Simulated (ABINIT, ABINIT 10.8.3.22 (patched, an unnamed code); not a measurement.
# Quasiparticle gap of RbCaH3 (Pm-3m) in ABINIT

Wanted: ground state, empty states, screening and self-energy for RbCaH3 (Pm-3m).

Method: LDA and many-body steps on it, plane waves, in ABINIT 10.8.3.22 (patched build).

## (1) Set-up

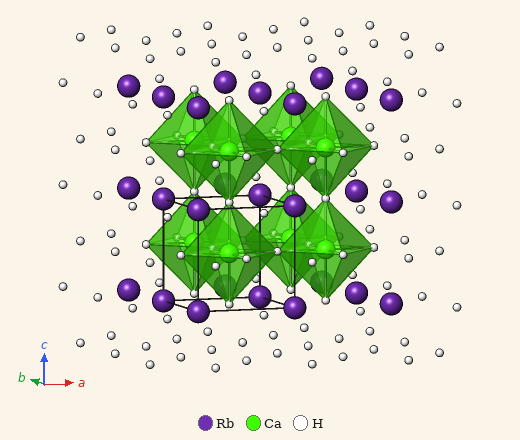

The cell as given, slightly off an axis (rubidium purple, calcium green, hydrogen white). 2×2×2 cells are drawn. Some periodic images of atoms are drawn too.

Coordinates:

```cif
data_structure
_symmetry_space_group_name_H-M 'Pm-3m'
_symmetry_Int_Tables_number 221
_cell_length_a 4.5470
_cell_length_b 4.5470
_cell_length_c 4.5470
_cell_angle_alpha 90.000
_cell_angle_beta 90.000
_cell_angle_gamma 90.000
_cell_volume 94.01
loop_
_atom_site_label
_atom_site_type_symbol
_atom_site_symmetry_multiplicity
_atom_site_Wyckoff_symbol
_atom_site_fract_x
_atom_site_fract_y
_atom_site_fract_z
_atom_site_occupancy
Rb1 Rb 1 a 0.00000 0.00000 0.00000 1
Ca1 Ca 1 b 0.50000 0.50000 0.50000 1
H1 H 3 c 0.00000 0.50000 0.50000 1
```

The cell and positions come from the Crystallography Open Database and are kept as given unless a step says otherwise.

## (2) Ground state

This step: ABINIT 10.8.3.22 (patched build); DFT, LDA, plane waves, norm-conserving pseudopotentials.

The ground-state density comes first.

The input, run.abi:

```
acell 3*1.0 Angstrom
rprim 
  4.547000000000 0.000000000000 0.000000000000
  0.000000000000 4.547000000000 0.000000000000
  0.000000000000 0.000000000000 4.547000000000
ntypat 3
znucl 37 20 1
natom 5
typat 1 2 3 3 3
xred 
  0.000000000000 0.000000000000 0.000000000000
  0.500000000000 0.500000000000 0.500000000000
  0.000000000000 0.500000000000 0.500000000000
  0.500000000000 0.000000000000 0.500000000000
  0.500000000000 0.500000000000 0.000000000000
pp_dirpath "pseudos"
pseudos "Rb.upf, Ca.upf, H.upf"
ecut 31
ngkpt 4 4 4
nshiftk 1
shiftk 0 0 0
kptopt 1
chksymbreak 0
nband 17
occopt 1
tolvrs 1e-10
nstep 60
prtwf 0
optforces 0
optstress 0
indata_prefix "in"
outdata_prefix "out"
tmpdata_prefix "tmp"
```

Started as:

```console
abinit run.abi > log
```

Numbers of over 12 decimals in the logs are rounded to 6 here.

The program printed:

```text
.Version 10.8.3.22 of ABINIT. v10.8.2 released Aug 2026.

 Symmetries : space group Pm -3 m (#221); Bravais cP (primitive cubic)
================================================================================
 Values of the parameters that define the memory need of the present run
     intxc =       0    ionmov =       0      iscf =       7    lmnmax =       6
     lnmax =       6     mgfft =      45  mpssoang =       3    mqgrid =    3001
     natom =       5  nloc_mem =       1    nspden =       1   nspinor =       1
    nsppol =       1      nsym =      48    n1xccc =    2501    ntypat =       3
    occopt =       1   xclevel =       1
-    mband =          17        mffmem =           1         mkmem =          10
       mpw =        5244          nfft =       91125          nkpt =          10
================================================================================
  Rough estimation (10% accuracy) of disk space for files :
================================================================================

--------------------------------------------------------------------------------
------------- Echo of variables that govern the present computation ------------
--------------------------------------------------------------------------------
 -outvars: echo values of preprocessed input variables --------
            acell      1.8897261259E+00  1.8897261259E+00  1.8897261259E+00 Bohr

      chksymbreak           0
             ecut      3.10000000E+01 Hartree
-          fftalg         112

              ixc       -1012
              kpt      0.00000000E+00  0.00000000E+00  0.00000000E+00
                       2.50000000E-01  0.00000000E+00  0.00000000E+00
                       5.00000000E-01  0.00000000E+00  0.00000000E+00
                       2.50000000E-01  2.50000000E-01  0.00000000E+00
                       5.00000000E-01  2.50000000E-01  0.00000000E+00
                       5.00000000E-01  5.00000000E-01  0.00000000E+00
                       2.50000000E-01  2.50000000E-01  2.50000000E-01
                       5.00000000E-01  2.50000000E-01  2.50000000E-01
                       5.00000000E-01  5.00000000E-01  2.50000000E-01
                       5.00000000E-01  5.00000000E-01  5.00000000E-01
         kptrlatt        4    0    0      0    4    0      0    0    4
          kptrlen      3.43703388E+01
P           mkmem          10
            natom           5
            nband          17
            ngfft          45      45      45
             nkpt          10
            nstep          60
             nsym          48
           ntypat           3
              occ      2.000000  2.000000  2.000000  2.000000  2.000000  2.000000
                       2.000000  2.000000  2.000000  2.000000  2.000000  0.000000
                       0.000000  0.000000  0.000000  0.000000  0.000000
        optforces           0
        optstress           0
            prtwf           0
            rprim      4.5470000000E+00  0.0000000000E+00  0.0000000000E+00
                       0.0000000000E+00  4.5470000000E+00  0.0000000000E+00
[...]
spgroup         221

           tolvrs      1.00000000E-10

             xred      0.0000000000E+00  0.0000000000E+00  0.0000000000E+00
[...]
znucl       37.00000   20.00000    1.00000

================================================================================

 chkinp: Checking input parameters for consistency.

================================================================================
== DATASET  1 ==================================================================
-   mpi_nproc: 1, omp_nthreads: -1 (-1 if OMP is not activated)

--- !DatasetInfo
iteration_state: {dtset: 1, }
dimensions: {natom: 5, nkpt: 10, mband: 17, nsppol: 1, nspinor: 1, nspden: 1, mpw: 5244, }
cutoff_energies: {ecut:  31.0, pawecutdg:  -1.0, }
electrons: {nelect:   2.20000000E+01, charge:   0.00000000E+00, occopt:   1.00000000E+00, tsmear:   1.00000000E-02, }

 Real(R)+Recip(G) space primitive vectors, cartesian coordinates (Bohr,Bohr^-1):
 R(1)=  8.5925847  0.0000000  0.0000000  G(1)=  0.1163794  0.0000000  0.0000000
 R(2)=  0.0000000  8.5925847  0.0000000  G(2)=  0.0000000  0.1163794  0.0000000
 R(3)=  0.0000000  0.0000000  8.5925847  G(3)=  0.0000000  0.0000000  0.1163794
 Unit cell volume ucvol=  6.3441211E+02 bohr^3
 Angles (23,13,12)=  9.00000000E+01  9.00000000E+01  9.00000000E+01 degrees

 getcut: wavevector=  0.0000  0.0000  0.0000  ngfft=  45  45  45
         ecut(hartree)=     31.000   => boxcut(ratio)=   2.04307

--- Pseudopotential description ------------------------------------------------
- Rb Generated using ONCVPSP code by D. R. Hamann
- 37.00000   9.00000  180309                  znucl, zion, pspdat
12 -1012 2 -1 2226                            pspcod,pspxc,lmax,lloc,mmax
     nproj     2     2     2
  pspatm : epsatm=   34.43095479
         --- l  ekb(1:nproj) -->
[...]
pspatm: atomic psp has been read  and splines computed

- Ca Generated using ONCVPSP code by D. R. Hamann
- 20.00000  10.00000  180309                  znucl, zion, pspdat
12 -1012 2 -1 1724                            pspcod,pspxc,lmax,lloc,mmax
     nproj     2     2     2
  pspatm : epsatm=   12.51424511
         --- l  ekb(1:nproj) -->
[...]
pspatm: atomic psp has been read  and splines computed

- H Generated using ONCVPSP code by D. R. Hamann
-  1.00000   1.00000  180309                  znucl, zion, pspdat
12 -1012 1 -1 1180                            pspcod,pspxc,lmax,lloc,mmax
     nproj     2     1     0
  pspatm : epsatm=    0.35439867
         --- l  ekb(1:nproj) -->
[...]
1   -0.275071
 pspatm: atomic psp has been read  and splines computed

   1.05618471E+03                                ecore*ucvol(ha*bohr**3)
--------------------------------------------------------------------------------

_setup2: Arith. and geom. avg. npw (full set) are    5232.297    5232.279

================================================================================

--- !BeginCycle
iteration_state: {dtset: 1, }
solver: {iscf: 7, nstep: 60, nline: 4, wfoptalg: 0, }
tolerances: {tolvrs: 1.00E-10, }

     iter   Etot(hartree)      deltaE(h)  residm     vres2
 ETOT  1  -67.507487728033    -6.751E+01 5.297E-02 2.520E+02
 ETOT  2  -67.577565480936    -7.008E-02 1.995E-02 2.932E+01
 ETOT  3  -67.579504985599    -1.940E-03 6.594E-02 6.108E+00
 ETOT  4  -67.579807081556    -3.021E-04 1.327E-03 1.256E-01
 ETOT  5  -67.579818444907    -1.136E-05 2.720E-04 2.940E-03
 ETOT  6  -67.579818808999    -3.641E-07 3.859E-04 1.409E-04
 ETOT  7  -67.579818825316    -1.632E-08 1.179E-04 1.209E-06
 ETOT  8  -67.579818825476    -1.596E-10 1.671E-04 1.747E-08
 ETOT  9  -67.579818825480    -4.476E-12 1.229E-04 3.715E-10
 ETOT 10  -67.579818825481    -1.378E-12 1.836E-04 1.571E-11

 At SCF step   10       vres2   =  1.57E-11 < tolvrs=  1.00E-10 =>converged.

--- !ResultsGS
iteration_state: {dtset: 1, }
comment   : Summary of ground state results
lattice_vectors:
- [  8.5925847,   0.0000000,   0.0000000, ]
- [  0.0000000,   8.5925847,   0.0000000, ]
- [  0.0000000,   0.0000000,   8.5925847, ]
lattice_lengths: [   8.59258,    8.59258,    8.59258, ]
lattice_angles: [ 90.000,  90.000,  90.000, ] # degrees, (23, 13, 12)
lattice_volume:   6.3441211E+02
convergence: {deltae: -1.378E-12, res2:  1.571E-11, residm:  1.836E-04, diffor:  0.000E+00, }
etotal    :  -6.75798188E+01
entropy   :   0.00000000E+00
fermie    :  -6.52540829E-03
cartesian_stress_tensor: null
pressure_GPa: null
xred      :
- [  0.0000E+00,   0.0000E+00,   0.0000E+00, Rb]
- [  5.0000E-01,   5.0000E-01,   5.0000E-01, Ca]
- [  0.0000E+00,   5.0000E-01,   5.0000E-01,  H]
- [  5.0000E-01,   0.0000E+00,   5.0000E-01,  H]
- [  5.0000E-01,   5.0000E-01,   0.0000E+00,  H]
cartesian_forces: null
force_length_stats: {min: null, max: null, mean: null, }

 Integrated electronic density in atomic spheres:
 ------------------------------------------------
 Atom  Sphere_radius  Integrated_density
[...]
================================================================================

 ----iterations are completed or convergence reached----

 Mean square residual over all n,k,spin=   20.241E-07; max=  18.358E-05
 reduced coordinates (array xred) for    5 atoms
       0.000000000000      0.000000000000      0.000000000000
       0.500000000000      0.500000000000      0.500000000000
       0.000000000000      0.500000000000      0.500000000000
       0.500000000000      0.000000000000      0.500000000000
       0.500000000000      0.500000000000      0.000000000000
 rms dE/dt=  0.0000E+00; max dE/dt=  0.0000E+00; dE/dt below (all hartree)
    1       0.000000000000      0.000000000000      0.000000000000
    2       0.000000000000      0.000000000000      0.000000000000
    3       0.000000000000      0.000000000000      0.000000000000
    4       0.000000000000      0.000000000000      0.000000000000
    5       0.000000000000      0.000000000000      0.000000000000

 cartesian coordinates (angstrom) at end:
    1      0.000000     0.000000     0.000000
    2      2.273500     2.273500     2.273500
    3      0.000000     2.273500     2.273500
    4      2.273500     0.000000     2.273500
    5      2.273500     2.273500     0.000000
 length scales=  1.889726125908  1.889726125908  1.889726125908 bohr
              =  1.000000000000  1.000000000000  1.000000000000 angstroms
 prteigrs : about to open file out_EIG
 Fermi (or HOMO) energy (hartree) =  -0.00653   Average Vxc (hartree)=  -0.30501
 Eigenvalues (hartree) for nkpt=  10  k points:
 kpt#   1, nband= 17, wtk=  0.01563, kpt=  0.0000  0.0000  0.0000 (reduced coord)
  -1.41121   -0.93480   -0.72233   -0.72233   -0.72233   -0.34883   -0.34883   -0.34883
  -0.10962   -0.01995   -0.01995    0.21017    0.21017    0.21017    0.25867    0.25870
   0.26149
 prteigrs : prtvol=0 or 1, do not print more k-points.

--- !EnergyTerms
iteration_state     : {dtset: 1, }
comment             : Components of total free energy in Hartree
kinetic             :  2.20551731399630E+01
hartree             :  1.49536679153449E+01
xc                  : -1.52821203974081E+01
Ewald energy        : -4.11470160702013E+01
psp_core            :  1.66482431963364E+00
local_psp           : -5.15301489593952E+01
non_local_psp       :  1.70580122658162E+00
total_energy        : -6.75798188254814E+01
total_energy_eV     : -1.83894055249359E+03
band_energy         : -1.13147495156422E+01

== END DATASET(S) ==============================================================
================================================================================

 -outvars: echo values of variables after computation  --------
           etotal     -6.7579818825E+01
            nband          17
             nkpt          10
          spgroup         221
 [... the other variables as echoed above ...]

 Calculation completed.
```

It took 39 s on 1 MPI rank of Arm Neoverse N1, shared host; peak memory 0.08 GiB.

This step gave:

| Quantity | Value |
| --- | --- |
| total energy | -1838.9406 eV |
| gap | 2.932 eV |
| k of the valence top | 0.5, 0.5, 0 |
| k of the conduction bottom | 0.5, 0.5, 0 |
| least direct gap | 2.932 eV |

The gap is direct, at (0.500, 0.500, 0.000).

## (3) Empty states on the mesh, 2×2×2 mesh, 61 bands

The sums over transitions need many empty states on a uniform mesh; this step solves for them.

Edit run.abi of step 2 so:

```diff
@@ -18,3 +18,3 @@
 ecut 31
-ngkpt 4 4 4
+ngkpt 2 2 2
 nshiftk 1
@@ -23,9 +23,10 @@
 chksymbreak 0
-nband 17
-occopt 1
-tolvrs 1e-10
+iscf -2
+irdden 1
+istwfk *1
+nband 61
+nbdbuf 4
+tolwfr 1e-09
 nstep 60
-prtwf 0
-optforces 0
-optstress 0
+prtvol 0
 indata_prefix "in"
```

Started as:

```console
abinit run.abi > log
```

The program printed:

```text
.Version 10.8.3.22 of ABINIT. v10.8.2 released Aug 2026.

 Symmetries : space group Pm -3 m (#221); Bravais cP (primitive cubic)
[... echo of the input left out ...]
== DATASET  1 ==================================================================
-   mpi_nproc: 1, omp_nthreads: -1 (-1 if OMP is not activated)

--- !DatasetInfo
iteration_state: {dtset: 1, }
dimensions: {natom: 5, nkpt: 4, mband: 61, nsppol: 1, nspinor: 1, nspden: 1, mpw: 5248, }
cutoff_energies: {ecut:  31.0, pawecutdg:  -1.0, }
electrons: {nelect:   2.20000000E+01, charge:   0.00000000E+00, occopt:   1.00000000E+00, tsmear:   1.00000000E-02, }

 Real(R)+Recip(G) space primitive vectors, cartesian coordinates (Bohr,Bohr^-1):
 R(1)=  8.5925847  0.0000000  0.0000000  G(1)=  0.1163794  0.0000000  0.0000000
 R(2)=  0.0000000  8.5925847  0.0000000  G(2)=  0.0000000  0.1163794  0.0000000
 R(3)=  0.0000000  0.0000000  8.5925847  G(3)=  0.0000000  0.0000000  0.1163794
 Unit cell volume ucvol=  6.3441211E+02 bohr^3
 Angles (23,13,12)=  9.00000000E+01  9.00000000E+01  9.00000000E+01 degrees

 getcut: wavevector=  0.0000  0.0000  0.0000  ngfft=  45  45  45
         ecut(hartree)=     31.000   => boxcut(ratio)=   2.04307

--- Pseudopotential description ------------------------------------------------
- Rb Generated using ONCVPSP code by D. R. Hamann
- 37.00000   9.00000  180309                  znucl, zion, pspdat
12 -1012 2 -1 2226                            pspcod,pspxc,lmax,lloc,mmax
     nproj     2     2     2
  pspatm : epsatm=   34.43095479
         --- l  ekb(1:nproj) -->
             0    9.016699   -0.508289
             1    3.217695   -0.387021
             2    1.152608   -1.054299
 pspatm: atomic psp has been read  and splines computed

- Ca Generated using ONCVPSP code by D. R. Hamann
- 20.00000  10.00000  180309                  znucl, zion, pspdat
12 -1012 2 -1 1724                            pspcod,pspxc,lmax,lloc,mmax
     nproj     2     2     2
  pspatm : epsatm=   12.51424511
         --- l  ekb(1:nproj) -->
[...]
pspatm: atomic psp has been read  and splines computed

- H Generated using ONCVPSP code by D. R. Hamann
-  1.00000   1.00000  180309                  znucl, zion, pspdat
12 -1012 1 -1 1180                            pspcod,pspxc,lmax,lloc,mmax
     nproj     2     1     0
  pspatm : epsatm=    0.35439867
         --- l  ekb(1:nproj) -->
[...]
1   -0.275071
 pspatm: atomic psp has been read  and splines computed

--------------------------------------------------------------------------------

================================================================================
 prteigrs : about to open file out_EIG
 Non-SCF case, kpt    1 (  0.00000  0.00000  0.00000), residuals and eigenvalues=
  3.15E-10  2.27E-10  5.45E-11  5.38E-10  7.53E-10  2.37E-10  3.38E-10  6.58E-10
  4.38E-10  5.67E-10  8.73E-10  2.71E-10  3.50E-10  6.45E-10  1.90E-10  8.54E-10
  8.75E-10  2.77E-10  6.78E-10  4.71E-10  2.28E-10  9.94E-10  1.17E-10  3.77E-10
[...]
7.08E-10  4.63E-07  1.03E-05  1.92E-05  1.19E-04
 -1.4112E+00 -9.3480E-01 -7.2233E-01 -7.2233E-01 -7.2233E-01 -3.4883E-01
 -3.4883E-01 -3.4883E-01 -1.0962E-01 -1.9952E-02 -1.9952E-02  2.1017E-01
  2.1017E-01  2.1017E-01  2.5867E-01  2.5867E-01  2.5867E-01  2.6152E-01
[...]
1.0292E+00  1.0292E+00  1.0741E+00  1.0741E+00  1.0741E+00  1.1262E+00
  1.1262E+00  1.1262E+00  1.1457E+00  1.1760E+00  1.1760E+00  1.2119E+00
  1.2122E+00
 prteigrs : prtvol=0 or 1, do not print more k-points.

--- !ResultsGS
iteration_state: {dtset: 1, }
comment   : Summary of ground state results
lattice_vectors:
- [  8.5925847,   0.0000000,   0.0000000, ]
- [  0.0000000,   8.5925847,   0.0000000, ]
- [  0.0000000,   0.0000000,   8.5925847, ]
lattice_lengths: [   8.59258,    8.59258,    8.59258, ]
lattice_angles: [ 90.000,  90.000,  90.000, ] # degrees, (23, 13, 12)
lattice_volume:   6.3441211E+02
convergence: {deltae:  0.000E+00, res2:  0.000E+00, residm:  9.944E-10, diffor:  0.000E+00, }
etotal    :  -6.75798188E+01
entropy   :   0.00000000E+00
fermie    :  -6.52540829E-03
cartesian_stress_tensor: null
pressure_GPa: null
xred      :
- [  0.0000E+00,   0.0000E+00,   0.0000E+00, Rb]
- [  5.0000E-01,   5.0000E-01,   5.0000E-01, Ca]
- [  0.0000E+00,   5.0000E-01,   5.0000E-01,  H]
- [  5.0000E-01,   0.0000E+00,   5.0000E-01,  H]
- [  5.0000E-01,   5.0000E-01,   0.0000E+00,  H]
cartesian_forces: null
force_length_stats: {min: null, max: null, mean: null, }

 Integrated electronic density in atomic spheres:
 ------------------------------------------------
 Atom  Sphere_radius  Integrated_density
[...]
================================================================================

 ----iterations are completed or convergence reached----

 Mean square residual over all n,k,spin=   50.544E-11; max=  99.436E-11
 reduced coordinates (array xred) for    5 atoms
[...]
0.500000000000      0.000000000000      0.500000000000
       0.500000000000      0.500000000000      0.000000000000

 cartesian coordinates (angstrom) at end:
    1      0.000000     0.000000     0.000000
    2      2.273500     2.273500     2.273500
    3      0.000000     2.273500     2.273500
    4      2.273500     0.000000     2.273500
    5      2.273500     2.273500     0.000000
 length scales=  1.889726125908  1.889726125908  1.889726125908 bohr
              =  1.000000000000  1.000000000000  1.000000000000 angstroms
 prteigrs : about to open file out_EIG
 Eigenvalues (hartree) for nkpt=   4  k points:
 kpt#   1, nband= 61, wtk=  0.12500, kpt=  0.0000  0.0000  0.0000 (reduced coord)
[...]
0.80697    0.94472    0.95704    0.95704    0.95704    0.98665    0.98665    0.98665
   1.02917    1.02917    1.07407    1.07407    1.07407    1.12621    1.12621    1.12621
   1.14571    1.17599    1.17600    1.21191    1.21223
 prteigrs : prtvol=0 or 1, do not print more k-points.

== END DATASET(S) ==============================================================
================================================================================

 -outvars: echo values of variables after computation  --------
            nband          61
             nkpt           4
          spgroup         221
 [... the other variables as echoed above ...]

 Calculation completed.
```

Elapsed: 48 s, on 1 MPI rank; peak memory 0.09 GiB.

This step gave:

| Quantity | Value |
| --- | --- |
| gap | 2.932 eV |
| k of the valence top | 0.5, 0.5, 0 |
| k of the conduction bottom | 0.5, 0.5, 0 |
| least direct gap | 2.932 eV |
| k points computed | 4 |
| lowest point of the top converged band, above the valence top | 30.14 eV |

On this mesh the gap is 2.932 eV.

(Part 1 of 2 ends here.)

[Paths, hosts, dates, memory and timing lines, banners, echoed tables and standing remarks are left out of the program output.]

[Logs are printed without paths, hosts, clocks, repeated set-up lines and the standing remarks that a program may print on its own settings, such as how far it seeks lower states.]

[Runs of the session that timed out or met a known fault of the program may be left out.]

[Hosts, paths, dates, database ids (printed as entryN), source tags and the programs' standing remarks are cut or masked in the printed files.]

[G0W0 gaps are taken among the corrected bands and points alone; a level outside them can change the order at an edge.]

[Where the unnamed code stands beside ABINIT at settings called matched, ABINIT's density can come from a denser mesh and the files from another edition; pairs whose starting gaps differed by over 0.03 eV were left out, so agreement reads better than it is.]
